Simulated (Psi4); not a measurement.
**wB97X-V/6-311+G(d,p) run of SiH2Cl2 (dichlorosilane (DCS))**

What is the vertical singlet–triplet gap of SiH2Cl2 (dichlorosilane (DCS)) at wB97X-V/6-311+G**? 

Program for the calculation: Psi4 1.11.

1 further run of the same task is left out (set aside as unsound or not needed).

**The experiment to reproduce.**

NIST CCCBDB quotes, for the gas: dipole moment 1.13 D.

The results are compared with them further down.

## (1) The structure to begin with

The species is SiH2Cl2 (5 atoms), meant as a singlet with charge 0. SMILES: `Cl[SiH2]Cl`. The shape is that of a PBE0-D4/def2-TZVP optimisation.

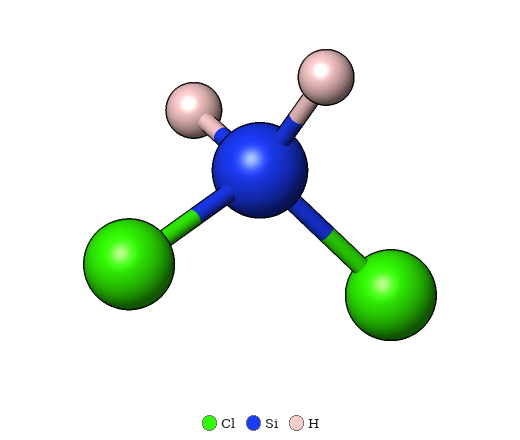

The structure, seen from a chosen angle (chlorine green, silicon blue, hydrogen pink).

## (2) A single-point energy at wB97X-V/6-311+G(d,p)

Contents of calc.py:

```python
import psi4

psi4.set_memory('1600 MB')
psi4.set_num_threads(1)
psi4.core.set_output_file('run.log', False)

m = psi4.geometry("""
0 1
Cl    -1.036100    -0.393400     1.609300
Si     0.136800    -0.071700    -0.028900
Cl    -0.799200     1.196800    -1.324000
H      0.352000    -1.362200    -0.711200
H      1.396500     0.556600     0.413400
symmetry c1
no_reorient
no_com
""")

psi4.set_options({
    'basis': '6-311+G**',
    'reference': 'rks',
    'puream': True,
    'e_convergence': 1e-09,
    'd_convergence': 1e-08,
    'scf_type': 'pk',
    'dft_radial_points': 99,
    'dft_spherical_points': 590,
})

e_tot, wfn = psi4.energy("wb97x-v", molecule=m, return_wfn=True)
print('E =', round(e_tot, 9))
```

On the command line:

```
python calc.py
```

run.log:

```text
[...]
  Running in c1 symmetry.
[...]
  Nuclear repulsion =  191.963420987880852
[...]
  Multiplicity = 1
[...]
  Nalpha       = 25
  Nbeta        = 25
[...]
    Number of basis functions: 102
[...]
   @RKS iter   1: -1210.99817534782346   -2.15160e-01   3.18278e-03 ADIIS/DIIS
[...]
   @RKS iter  10: -1211.02804799659043   -5.22959e-12   2.78758e-09 DIIS
[...]
    Orbital Energies [Eh]
    ---------------------
    Doubly Occupied:
       1A   -101.550805     2A   -101.550800     3A    -66.214277
       4A     -9.576494     5A     -9.576487     6A     -7.331696
       7A     -7.331689     8A     -7.325051     9A     -7.325043
      10A     -7.324727    11A     -7.324720    12A     -5.468957
      13A     -3.821492    14A     -3.819403    15A     -3.816434
      16A     -0.993389    17A     -0.965066    18A     -0.681556
      19A     -0.531755    20A     -0.528640    21A     -0.528342
      22A     -0.454386    23A     -0.451057    24A     -0.438630
      25A     -0.427343
[...]
  @RKS Final Energy: -1211.02804799659043
   => Energetics <=
    Nuclear Repulsion Energy =            191.9634209878808520
    One-Electron Energy =               -2055.2125779117595812
    Two-Electron Energy =                 710.8519438418061327
    DFT Exchange-Correlation Energy =     -58.8375698630803896
    Empirical Dispersion Energy =           0.0000000000000000
    VV10 Nonlocal Energy =                  0.2067349485628801
    Total Energy =                      -1211.0280479965902032
[...]
 Multipole Moments:
 ------------------------------------------------------------------------------------
     Multipole            Electronic (a.u.)      Nuclear  (a.u.)        Total (a.u.)
 ------------------------------------------------------------------------------------
 L = 1.  Multiply by 2.5417464519 to convert [e a0] to [Debye]
 Dipole X            :         52.6315574          -52.0362545            0.5953029
 Dipole Y            :        -22.6574211           22.3902310           -0.2671901
 Dipole Z            :         -7.9349471            7.8380171           -0.0969301
 Magnitude           :                                                    0.6596754
[...]
```

On the terminal:

```text
E = -1211.028047997
```

It took 37 s on 1 thread of Intel Xeon 6975P-C (Granite Rapids), shared host; peak memory 0.83 GiB.

## (3) The triplet

Contents of job.dat:

```
memory 1.6 GB

molecule m {
  0 3
  Cl    -1.036100    -0.393400     1.609300
  Si     0.136800    -0.071700    -0.028900
  Cl    -0.799200     1.196800    -1.324000
  H      0.352000    -1.362200    -0.711200
  H      1.396500     0.556600     0.413400
  symmetry c1
}

set {
  reference            uks
  puream               true
  e_convergence        1e-09
  d_convergence        1e-08
  scf_type             pk
  dft_radial_points    99
  dft_spherical_points 590
  maxiter              200
}

e_tot, wfn = energy('wb97x-v/6-311+G**', return_wfn=True)
print_variables()
```

On the command line:

```
psi4 -n 1 job.dat job.out
```

job.out:

```text
[...]
  Running in c1 symmetry.
[...]
  Nuclear repulsion =  191.963420987880852
[...]
  Multiplicity = 3
[...]
  Nalpha       = 26
  Nbeta        = 24
[...]
    Number of basis functions: 102
[...]
   @UKS iter   1: -1210.70859922472505    7.44165e-02   3.20935e-03 DIIS/ADIIS
[...]
   @UKS iter  23: -1210.74034785540334   -7.73070e-12   6.30391e-09 DIIS
[...]
   @S^2 Observed:                2.006381055E+00
[...]
    Orbital Energies [Eh]
    ---------------------
    Alpha Occupied:
       1A   -101.575969     2A   -101.575837     3A    -66.191193
       4A     -9.601264     5A     -9.601129     6A     -7.355914
       7A     -7.355764     8A     -7.354056     9A     -7.353929
      10A     -7.348036    11A     -7.347906    12A     -5.450765
      13A     -3.803841    14A     -3.800113    15A     -3.798546
      16A     -1.015796    17A     -0.991832    18A     -0.711984
      19A     -0.568834    20A     -0.554634    21A     -0.548652
      22A     -0.487263    23A     -0.477910    24A     -0.469433
      25A     -0.461912    26A     -0.147781
    Alpha Virtual:
[...]
  @UKS Final Energy: -1210.74034785540334
   => Energetics <=
    Nuclear Repulsion Energy =            191.9634209878808520
    One-Electron Energy =               -2054.4428077738639331
    Two-Electron Energy =                 710.3138338468886559
    DFT Exchange-Correlation Energy =     -58.7806795167256340
    Empirical Dispersion Energy =           0.0000000000000000
    VV10 Nonlocal Energy =                  0.2058846004167479
    Total Energy =                      -1210.7403478554033427
[...]
 Multipole Moments:
 ------------------------------------------------------------------------------------
     Multipole            Electronic (a.u.)      Nuclear  (a.u.)        Total (a.u.)
 ------------------------------------------------------------------------------------
 L = 1.  Multiply by 2.5417464519 to convert [e a0] to [Debye]
 Dipole X            :         -3.0344126            3.3608640            0.3264513
 Dipole Y            :          1.3630553           -1.5089095           -0.1458543
 Dipole Z            :          0.4923850           -0.5468273           -0.0544423
 Magnitude           :                                                    0.3616738
[...]
```

Run time: 85 s. Hardware: 1 thread of Intel Xeon 6975P-C (Granite Rapids), shared host; peak memory 0.83 GiB.

## (4) What came out

Level: wB97X-V/6-311+G**.

| quantity | value |
| --- | --- |
| singlet: total energy | -1211.02805 Eh |
| singlet: dipole moment | 1.68 D |
| singlet: HOMO energy | -11.63 eV |
| singlet: LUMO energy | 1.34 eV |
| singlet: HOMO–LUMO gap | 12.97 eV |
| triplet: total energy | -1210.74035 Eh |
| triplet: dipole moment | 0.92 D |
| triplet: HOMO energy (highest over α and β) | -4.02 eV |
| triplet: ⟨S²⟩ | 2.006 |
| vertical energy of the triplet above the singlet | 7.829 eV |

What this shows: At this shape the triplet lies 7.83 eV (755 kJ/mol) above the singlet. At wB97X-V/6-311+G**: The measured dipole moment is 1.13 D (NIST CCCBDB); the computed value is 0.55 D (48 %) too high.
